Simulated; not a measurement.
# Geometry relaxation of W

System: W (Im-3m, 1 atom in the cell).
Method: DFT PBEsol, scalar-relativistic, plane waves, PAW, no spin polarisation.

The structure derives from an entry of the Crystallography Open Database. It belongs to a series of runs on one base structure; here: relaxed at 15 GPa. Figures and captions count atoms from 1; the log counts them from 0 in places.

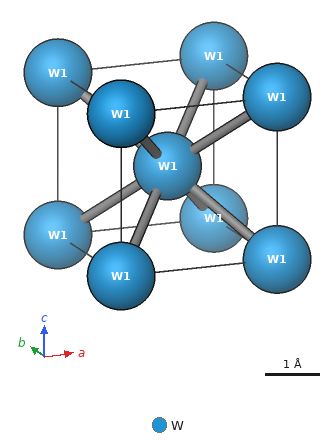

The structure as given in the input (ball-and-stick view of the cell 2 times as large as that of the calculation, set on its symmetry axes, seen slightly off an axis; atoms are numbered from 1 in the order of the input). Near neighbours in the crystal (not all of them lie inside the picture): W has 8 W at 2.71 Å.

Input file
```yaml
crystal:
  lattice:
    - [-1.5647418648, 1.5647418648, 1.5647418648]
    - [1.5647418648, -1.5647418648, 1.5647418648]
    - [1.5647418648, 1.5647418648, -1.5647418648]
  atoms:
    - { symbol: W, position: [0.0, 0.0, 0.0] }
basis:
  ecutwfc: 420
kpoints:
  mp_grid: { grid: [20, 20, 20] }
hamiltonian:
  xc: pbesol
scf:
  occupations: { method: fermi_dirac, width: 0.15 }
output:
  forces: true
  stress: true
  eigenvalues: true
  write_density: true
  write_potential: true
  elf: true
  volumetric_format: npy
relax:
  adjacent_minimum: "off"
  f_tol: 0.001
  max_steps: 60
  cell: { stress_tol: 0.02, p_target: 15.0 }
```

Hardware: 1 thread of Intel Xeon (Granite Rapids), 32 GiB of memory available, shared host.

Command:
```bash
dft run input.yaml --threads 1 --pin off --max-ram 3072MiB --backend cpu --events-out ev --progress --plain --runs-dir out
```

The program's output
```
Engine: dft, x86_64-unknown-linux-gnu
Pseudopotentials: kind: paw
Pseudopotential: W, paw, valence charge 14, recommended cutoff 420 eV (normal), W.paw
Functional definition: PBEsol
  exchange = pbesol_x
  correlation = pbesol_c
Crystal: 1 atoms, lattice volume = 15.325 Å³
Basis set: ecut = 420 eV, 321 PW (Γ), exchange–correlation on 40×40×40 points (8 copies of the dense FFT grid, shifted against one another)
Bands: 11, of which v1, the nominal top of the filled ones, is band 7 counted from 1 (6 counted from 0)
Symmetry: 48 space group operations
Space group: Im-3m (ITA 229), of the structure as read, at distance tolerance 2.5e-5 Å
k-points: 256 of 8000
Non-local potential: W, projectors of the file, l = 0: 3, l = 1: 2, l = 2: 2, l = 3: 1
PAW form: soft (Blöchl's): semilocal exchange-correlation on the pseudo side does not see the compensation charge
PAW frozen core: W, regenerated for the run's functional, and the local potential with it (the file was generated under x = pbe(κ = 0.804, μ = 0.2195149727645171), c = pbe(β = 0.06672455060314922))
PAW one-centre angular grid: W, 590 points (default); XC on 64 Gauss nodes
Initial density: superposition of atomic densities (neutral atoms: chi_scale 0, normalization atom), corrected by the library's trained network
Initial wavefunctions: pseudopotential atomic-orbital guess
Functional: x = pbesol(κ = 0.804, μ = 0.12345679012345678), c = pbesol(β = 0.046)
SCF iter   1: F=—  HF=-10256.576036 eV  |F-HF|=—  |Δ(HF+E_count)|=         —  Δρ=2.05e-3  dr2=1.27e-4  ethr=1.77e-3  ⟨swp⟩=5.0  Hψ=14811  notcnv=0
preconditioner: auto → none  [metal: Δε(μ)=0.026 eV  Ē_g=9.382 eV  σ=0.150 eV  W_gap=0.04  n_scr=0 (ndim 8)  ℏωp=23.2 eV  f_vac=0.000  D(μ)=0.43/eV (n_scr^D=0)]
SCF iter   2: F=—  HF=-10256.575821 eV  |F-HF|=—  |Δ(HF+E_count)|=   2.15e-4  Δρ=1.08e-3  dr2=4.06e-5  ethr=9.10e-7  ⟨swp⟩=2.1  Hψ=6284  notcnv=0
SCF iter   3: F=—  HF=-10256.575864 eV  |F-HF|=—  |Δ(HF+E_count)|=   4.32e-5  Δρ=3.10e-4  dr2=1.26e-5  ethr=2.90e-7  ⟨swp⟩=2.0  Hψ=4378  notcnv=0
SCF iter   4: F=—  HF=-10256.575859 eV  |F-HF|=—  |Δ(HF+E_count)|=   5.37e-6  Δρ=9.99e-5  dr2=1.21e-6  ethr=9.02e-8  ⟨swp⟩=2.9  Hψ=4439  notcnv=0
iter 5 did not close the SCF: its close was put off for the readings that it lacked (scf_convergence_deferred on its scf_iter line)
SCF iter   5: F=-10256.575858 eV  HF=-10256.575858 eV  |F-HF|=1.47e-8  |Δ(HF+E_count)|=   5.96e-7  Δρ=1.30e-5  dr2=1.78e-8  ethr=8.66e-9  ⟨swp⟩=2.1  Hψ=4274  notcnv=0
SCF iter   6: F=-10256.575858 eV  HF=-10256.575858 eV  |F-HF|=5.46e-10  |Δ(HF+E_count)|=   6.96e-9  Δρ=2.30e-6  dr2=6.50e-10  ethr=1.27e-10  ⟨swp⟩=5.5  Hψ=14856  notcnv=0
SCF 1 converged in 6 iterations: F = -10256.575858 eV  dr2 = 6.50e-10
  greatest PAW one-centre occupation: 1.000 electrons in one spin orbital (limit 2), on the W atom at site 0 (counted from 0), in its partial waves of l = 0
relax step   1: F+E_penalty+E_count = -10256.57585829 eV  Δ(F+E_penalty+E_count) = +0.000e0 eV  max|allowed force component| = 0.000e0 eV/Å  Δτ_max = 0.0000 Å  P = +8.007 GPa  Ω = 15.325 Å³  (6 SCF iters, dr2 threshold 1.00e-7 eV, accepted)
Crystal: 1 atoms, lattice volume = 14.254 Å³
Initial density: handed on by an earlier stage of this run
Initial wavefunctions: those handed on with the density
iter 1 solved again at ethr=1.79e-6 eV; its pass at ethr=3.10e-3 eV (dr2=2.51e-4 eV) is discarded
SCF iter   1: F=—  HF=-10256.428981 eV  |F-HF|=—  |Δ(HF+E_count)|=         —  Δρ=2.53e-3  dr2=2.59e-4  ethr=1.79e-6  ⟨swp⟩=2.1  Hψ=21346  notcnv=0
preconditioner: auto → none  [metal: Δε(μ)=0.026 eV  Ē_g=10.094 eV  σ=0.150 eV  W_gap=0.04  n_scr=0 (ndim 8)  ℏωp=24.1 eV  f_vac=0.000  D(μ)=0.43/eV (n_scr^D=0)]
SCF iter   2: F=—  HF=-10256.429160 eV  |F-HF|=—  |Δ(HF+E_count)|=   1.79e-4  Δρ=1.19e-3  dr2=3.80e-5  ethr=1.79e-6  ⟨swp⟩=2.1  Hψ=4429  notcnv=0
SCF iter   3: F=—  HF=-10256.429247 eV  |F-HF|=—  |Δ(HF+E_count)|=   8.70e-5  Δρ=1.91e-4  dr2=1.26e-6  ethr=2.72e-7  ⟨swp⟩=2.0  Hψ=3072  notcnv=0
SCF iter   4: F=-10256.429249 eV  HF=-10256.429249 eV  |F-HF|=4.54e-9  |Δ(HF+E_count)|=   1.78e-6  Δρ=1.32e-5  dr2=5.50e-9  ethr=7.14e-10  ⟨swp⟩=9.4  Hψ=20494  notcnv=0
SCF 2 converged in 4 iterations: F = -10256.429249 eV  dr2 = 5.50e-9
relax step   2: F+E_penalty+E_count = -10256.42924889 eV  Δ(F+E_penalty+E_count) = +1.466e-1 eV  max|allowed force component| = 0.000e0 eV/Å  Δτ_max = 0.0000 Å  P = +37.740 GPa  Ω = 14.254 Å³  energy of the carried Pulay correction = +4.551e-4 eV  (4 SCF iters, dr2 threshold 1.00e-7 eV, rejected (line search))
Crystal: 1 atoms, lattice volume = 15.059 Å³
iter 1 solved again at ethr=1.57e-6 eV; its pass at ethr=3.10e-3 eV (dr2=2.19e-4 eV) is discarded
SCF iter   1: F=—  HF=-10256.557249 eV  |F-HF|=—  |Δ(HF+E_count)|=         —  Δρ=1.93e-3  dr2=1.73e-4  ethr=1.57e-6  ⟨swp⟩=2.2  Hψ=20951  notcnv=0
preconditioner: auto → none  [metal: Δε(μ)=0.024 eV  Ē_g=9.555 eV  σ=0.150 eV  W_gap=0.04  n_scr=0 (ndim 8)  ℏωp=23.4 eV  f_vac=0.000  D(μ)=0.42/eV (n_scr^D=0)]
SCF iter   2: F=—  HF=-10256.557349 eV  |F-HF|=—  |Δ(HF+E_count)|=   1.01e-4  Δρ=8.95e-4  dr2=2.34e-5  ethr=1.24e-6  ⟨swp⟩=2.0  Hψ=4484  notcnv=0
SCF iter   3: F=—  HF=-10256.557400 eV  |F-HF|=—  |Δ(HF+E_count)|=   5.01e-5  Δρ=1.61e-4  dr2=9.49e-7  ethr=1.67e-7  ⟨swp⟩=2.0  Hψ=3072  notcnv=0
SCF iter   4: F=—  HF=-10256.557401 eV  |F-HF|=—  |Δ(HF+E_count)|=   1.94e-6  Δρ=9.98e-6  dr2=3.27e-9  ethr=6.78e-9  ⟨swp⟩=2.8  Hψ=4070  notcnv=0
SCF iter   5: F=—  HF=-10256.557401 eV  |F-HF|=—  |Δ(HF+E_count)|=   2.38e-9  Δρ=2.95e-7  dr2=1.29e-11  ethr=2.34e-11  ⟨swp⟩=2.5  Hψ=4598  notcnv=0
SCF iter   6: F=-10256.557401 eV  HF=-10256.557401 eV  |F-HF|=3.64e-12  |Δ(HF+E_count)|=  1.82e-12  Δρ=2.19e-8  dr2=1.76e-14  ethr=1.00e-12  ⟨swp⟩=5.8  Hψ=10538  notcnv=0
SCF 3 converged in 6 iterations: F = -10256.557401 eV  dr2 = 1.76e-14
relax step   3: F+E_penalty+E_count = -10256.55740145 eV  Δ(F+E_penalty+E_count) = +1.846e-2 eV  max|allowed force component| = 0.000e0 eV/Å  Δτ_max = 0.0000 Å  P = +14.453 GPa  Ω = 15.059 Å³  energy of the carried Pulay correction = +1.101e-4 eV  (6 SCF iters, accepted)
Crystal: 1 atoms, lattice volume = 15.036 Å³
iter 1 solved again at ethr=2.59e-9 eV; its pass at ethr=3.10e-3 eV (dr2=3.63e-7 eV) is discarded
SCF iter   1: F=—  HF=-10256.555375 eV  |F-HF|=—  |Δ(HF+E_count)|=         —  Δρ=5.10e-5  dr2=1.07e-7  ethr=2.59e-9  ⟨swp⟩=2.3  Hψ=18534  notcnv=0
preconditioner: auto → none  [metal: Δε(μ)=0.016 eV  Ē_g=9.567 eV  σ=0.150 eV  W_gap=0.03  n_scr=0 (ndim 8)  ℏωp=23.5 eV  f_vac=0.000  D(μ)=0.43/eV (n_scr^D=0)]
SCF iter   2: F=-10256.555375 eV  HF=-10256.555375 eV  |F-HF|=3.37e-8  |Δ(HF+E_count)|=   2.49e-7  Δρ=2.42e-5  dr2=1.75e-8  ethr=7.14e-10  ⟨swp⟩=6.0  Hψ=15832  notcnv=0
SCF 4 converged in 2 iterations: F = -10256.555375 eV  dr2 = 1.75e-8
relax step   4: F+E_penalty+E_count = -10256.55537532 eV  Δ(F+E_penalty+E_count) = +2.026e-3 eV  max|allowed force component| = 0.000e0 eV/Å  Δτ_max = 0.0000 Å  P = +15.016 GPa  Ω = 15.036 Å³  energy of the carried Pulay correction = +1.193e-4 eV  (2 SCF iters, dr2 threshold 1.00e-7 eV, accepted)
Initial wavefunctions: pseudopotential atomic-orbital guess (no wavefunctions were taken with the density)
iter 1 solved again at ethr=4.63e-8 eV; its pass at ethr=3.10e-3 eV (dr2=6.49e-6 eV) is discarded
SCF iter   1: F=—  HF=-10256.555251 eV  |F-HF|=—  |Δ(HF+E_count)|=         —  Δρ=3.99e-5  dr2=4.60e-8  ethr=4.63e-8  ⟨swp⟩=2.9  Hψ=22892  notcnv=0
SCF iter   2: F=—  HF=-10256.555252 eV  |F-HF|=—  |Δ(HF+E_count)|=   4.21e-7  Δρ=1.82e-5  dr2=8.04e-9  ethr=3.29e-10  ⟨swp⟩=2.4  Hψ=4337  notcnv=0
SCF iter   3: F=—  HF=-10256.555252 eV  |F-HF|=—  |Δ(HF+E_count)|=   1.08e-8  Δρ=1.60e-6  dr2=1.14e-10  ethr=5.74e-11  ⟨swp⟩=2.9  Hψ=4588  notcnv=0
SCF iter   4: F=—  HF=-10256.555252 eV  |F-HF|=—  |Δ(HF+E_count)|=  1.62e-10  Δρ=3.41e-7  dr2=4.18e-12  ethr=1.00e-12  ⟨swp⟩=2.4  Hψ=4515  notcnv=0
SCF iter   5: F=-10256.555252 eV  HF=-10256.555252 eV  |F-HF|=7.28e-12  |Δ(HF+E_count)|=  9.09e-12  Δρ=2.74e-8  dr2=3.01e-14  ethr=1.00e-12  ⟨swp⟩=5.0  Hψ=9952  notcnv=0
SCF 5 converged in 5 iterations: F = -10256.555252 eV  dr2 = 3.01e-14
relax step   5: F+E_penalty+E_count = -10256.55525185 eV  Δ(F+E_penalty+E_count) = +1.235e-4 eV  max|allowed force component| = 0.000e0 eV/Å  Δτ_max = 0.0000 Å  P = +15.015 GPa  Ω = 15.036 Å³  stress off target by 1.54e-2 GPa  SCF on the basis re-selected at this cell (its energy is not comparable with the rows above)  (5 SCF iters)
```

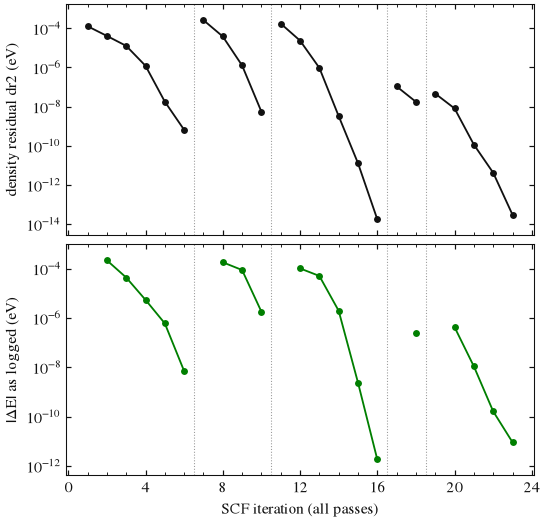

Convergence of the self-consistent field: density residual dr2 and size of the energy change against the SCF iteration. The dotted lines part the SCF passes of the relaxation: geometry steps, rejected trials and re-solves on a re-selected basis. The 5 passes take 2 to 6 iterations each, 23 in all.

```
basis re-selected at this cell: Δ(F+E_penalty+E_count) = +1.235e-4 eV, ΔP = -0.000 GPa vs the last step (what re-selecting the basis moved, of the pressure what is left beyond the Pulay correction that the steps carried, after the strain that the cell walked since its last selection, with what the two solves' SCF thresholds leave and, on support functions, any second-order correction that the steps lacked; it is no measure of the basis error at this ecutwfc). This SCF's stress stands 1.54e-2 GPa from its target on what of the cell is left free (relax.cell.stress_tol is 2.00e-2 GPa) and its largest allowed force component is 0.00e0 eV/Å (relax.f_tol is 1.00e-3 eV/Å): within both
SCF converged after 5 iterations
Free energy (F): -10256.555252 eV
Harris-Foulkes:  -10256.555252 eV  (|F-HF|=7.28e-12)
Internal energy: -10256.522405 eV  (E = F + TS)
E sigma→0 (E₀):  -10256.538829 eV
Entropy (-TS):   -0.032846 eV (-32.846 meV/atom)
Fermi energy:    23.841335 eV
--- Per-component energies (eV) ---
  E_band       = -64.824827
  E_kinetic    = 453.070764
  E_local      = -564.418303  (includes V_loc(G=0)·N_el)
  E_nonlocal   = 3.300770
  E_hartree    = 205.284225
  E_xc         = -266.237780
  E_vxc        = -239.954719  (∫ρ·V_xc dr)
  E_paw        = -8436.303597  (= ΣΔE_a)
  E_vpaw       = -127.391727  (= ΣTr[D̂ρ^β])
  E_aug_tail   = -0.000060  (compensation charges beyond the density's cutoff)
  E_ewald      = -1651.440215
  E_core_change = 0.221792  (= ΣΔE_core)
  E_smearing   = -0.032846  (= −TS)
  E_closure    = 0.000000  (closes the sum)
  Σ components = -10256.555252   (vs F -10256.555252, Δ=0.00e0)
--- Forces (eV/Å), atoms counted from 1 ---
  atom   1  W     -0.00000000     0.00000000     0.00000000
  max |Σ_I F_I| component: 1.29e-31 eV/Å
--- Stress (GPa, compression-positive) ---
       15.015446       0.000000       0.000000
       -0.000000      15.015446      -0.000000
       -0.000000       0.000000      15.015446
  P = ⅓ Tr σ = 15.0154 GPa (150.154 kbar)
--- Band table (eV; the first three rows and the last of 256) ---
  k-point 0: bands = ["-50.1897", "-13.6921", "-13.6921", "-13.6921", "13.8980", "22.4891", "22.4891", "22.4891", "26.1766", "26.1766", "38.4689"]
  k-point 1: bands = ["-50.1855", "-13.7334", "-13.7047", "-13.6923", "14.0283", "22.4086", "22.4723", "22.6155", "26.0420", "26.1772", "38.5831"]
  k-point 2: bands = ["-50.1735", "-13.8521", "-13.7413", "-13.6931", "14.4066", "22.1831", "22.4018", "22.9915", "25.7373", "26.1844", "38.8858"]
  k-point 255: bands = ["-49.8928", "-14.7616", "-14.7616", "-14.7616", "17.5343", "17.5343", "29.3896", "29.3896", "29.3896", "32.5214", "32.5214"]
--- Relaxed structure (4 steps of the walk, 3 accepted, 1 SCFs on fresh bases) ---
  F+E_penalty+E_count = -10256.55525185 eV   max|allowed force component| = 0.000e0 eV/Å   (the final SCF, on the basis selected at the relaxed cell)
  cell:  # Å, volume = 15.0364 Å³
    - [-1.5548730615671895, 1.5548730615671895, 1.5548730615671895]
    - [1.5548730615671895, -1.5548730615671895, 1.5548730615671895]
    - [1.5548730615671895, 1.5548730615671895, -1.5548730615671895]
  atoms:
    - { symbol: W, position: [0.0, 0.0, 0.0] }
```

Trajectory as extended XYZ (Å, eV, eV/Å), 5 frames, from step=1 to step=5
```
1
Lattice="-1.5647 1.5647 1.5647 1.5647 -1.5647 1.5647 1.5647 1.5647 -1.5647" Properties=species:S:1:pos:R:3:forces:R:3 step=1 energy=-10256.57586 pressure_GPa=8.01
W     0.0000    0.0000    0.0000    0.0000   0.0000   0.0000
1
Lattice="-1.5274 1.5274 1.5274 1.5274 -1.5274 1.5274 1.5274 1.5274 -1.5274" Properties=species:S:1:pos:R:3:forces:R:3 step=2 energy=-10256.42925 pressure_GPa=37.74 accepted=F
W     0.0000    0.0000    0.0000    0.0000   0.0000   0.0000
1
Lattice="-1.5556 1.5556 1.5556 1.5556 -1.5556 1.5556 1.5556 1.5556 -1.5556" Properties=species:S:1:pos:R:3:forces:R:3 step=3 energy=-10256.55740 pressure_GPa=14.45
W     0.0000    0.0000    0.0000    0.0000   0.0000   0.0000
1
Lattice="-1.5549 1.5549 1.5549 1.5549 -1.5549 1.5549 1.5549 1.5549 -1.5549" Properties=species:S:1:pos:R:3:forces:R:3 step=4 energy=-10256.55537 pressure_GPa=15.02
W     0.0000    0.0000    0.0000    0.0000   0.0000   0.0000
1
Lattice="-1.5549 1.5549 1.5549 1.5549 -1.5549 1.5549 1.5549 1.5549 -1.5549" Properties=species:S:1:pos:R:3:forces:R:3 step=5 energy=-10256.55525 pressure_GPa=15.02
W     0.0000    0.0000    0.0000    0.0000   0.0000   0.0000
```

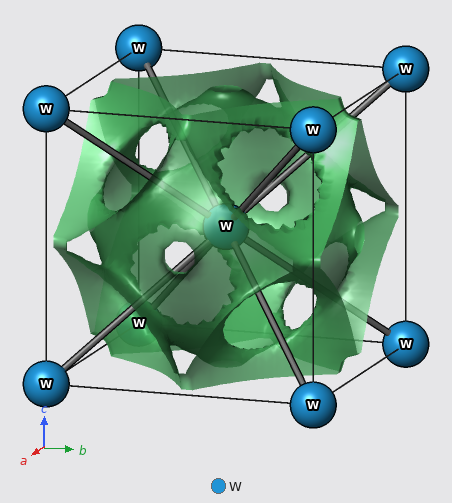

Isosurface of the ELF at 0.4 (green), seen slightly off an axis. Only the valence region is drawn (cores and ρ < 0.01 e/Å³ removed). Sticks mark near contacts. The outline is the cell set on symmetry axes. Values along the shortest contacts: W–W (2.69 Å): the ELF is about 0.35 at the midpoint, as expected for nearly free electrons, as in a simple metal. The fields are those of the smooth PAW valence density.

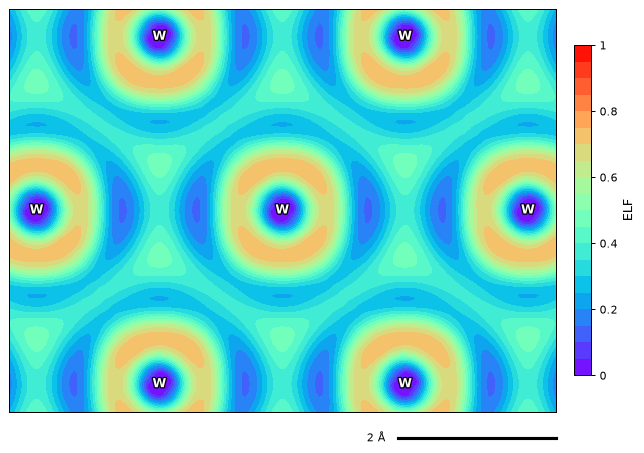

Electron localisation function on the (11̄0) plane of the conventional cell. The section cuts through W sites. W–W (2.69 Å): the ELF is about 0.35 at the midpoint, which marks nearly free electrons, as in a simple metal. The strong features right at W lie inside the PAW spheres (semicore, d or f shells) and say nothing about bonding.

Key numbers

- outcome: converged
- space group (tolerance 0.01 Å): Im-3m (229)
- electrons treated: 14
- free energy: −10256.5553 eV
- Fermi energy: 23.841 eV
- gap on the k-point mesh: none (metallic)
- pressure: 15.02 GPa
- final volume: 15.04 Å³
- largest force (length of the vector) at the end: under 0.001 eV/Å
- final cell: a = 2.693 Å, b = 2.693 Å, c = 2.693 Å, α = 109.47°, β = 109.47°, γ = 109.47°
- wall time: 7 s
- peak memory: 0.37 GiB

Remarks

Results for this metal are sensitive to the k-point mesh. Spin–orbit coupling is left out, which matters for W. The cell was relaxed to the target pressure of the input; what is minimised is then the enthalpy E + pV.
